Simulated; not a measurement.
# Atomic motion in the optical modes of Sn

Sn in the tetragonal space group I4₁/amd. Drawn are two of the zone-centre modes. The arrows give direction and relative size of each atom's displacement. Modes computed with PBE, with spin–orbit coupling by linear response, at the computed lattice constants.

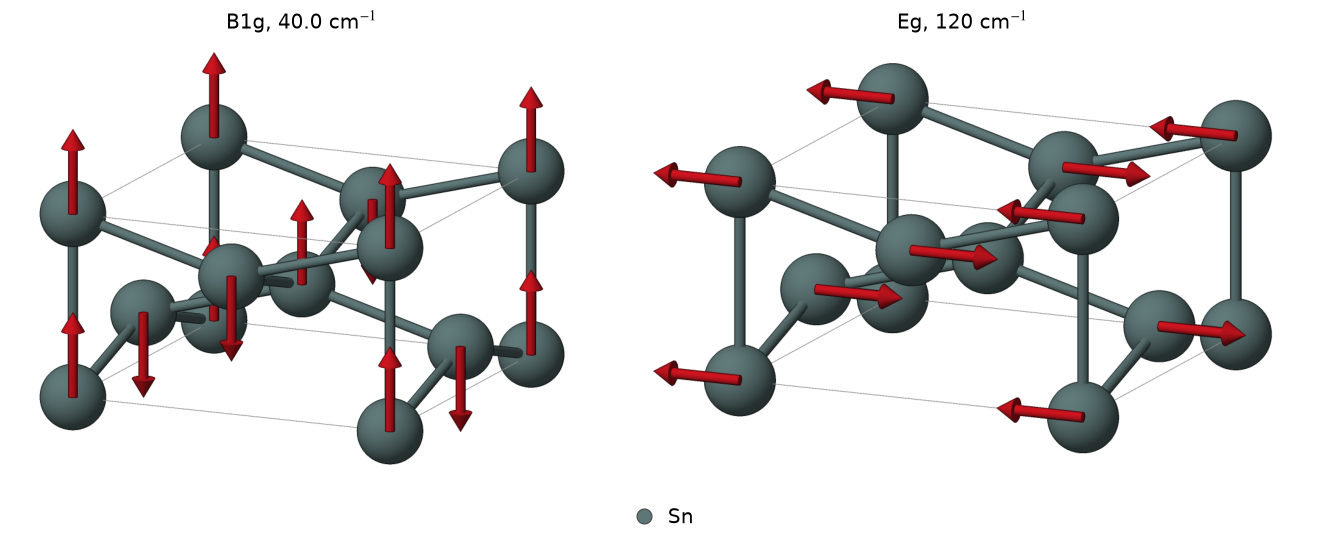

The B1g mode at 40.0 cm⁻¹. The Eg mode at 120 cm⁻¹ is twofold, so the motion can also point elsewhere.

Measured cost: 6.8 min on 4 threads of Arm Neoverse V1, shared host (DFPT phonons, PBE, spin-orbit, Sn, 2 atoms, k-mesh 18×18×18, cutoff 420 eV).
